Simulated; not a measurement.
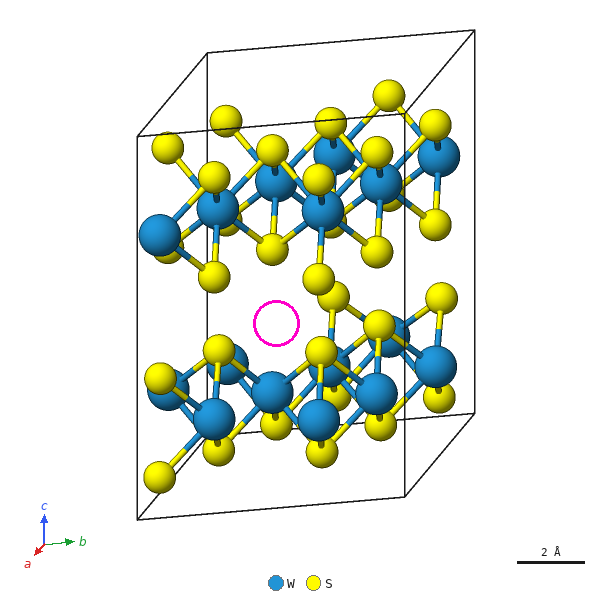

An orthographic ball-and-stick view of the structure, slightly off an axis. The edges of the supercell are marked. The host is WS2, in a cell of 42 sites, and the cell carries a charge of +2. A ring marks the defect's site.

**Describe the defect.**

A sulfur vacancy. Around the empty site lie three W at about 2.4 Å.

The atoms were relaxed in the host's cell with DFT PBE+D3(BJ), scalar-relativistic, plane waves, PAW.

Time and hardware: the PBE+D3(BJ) relaxation behind this (41 atoms in its input) took 89 s on 4 threads of Arm Neoverse V1, with a peak memory of 3 GiB. The machine was shared with other jobs. The program was a development build.
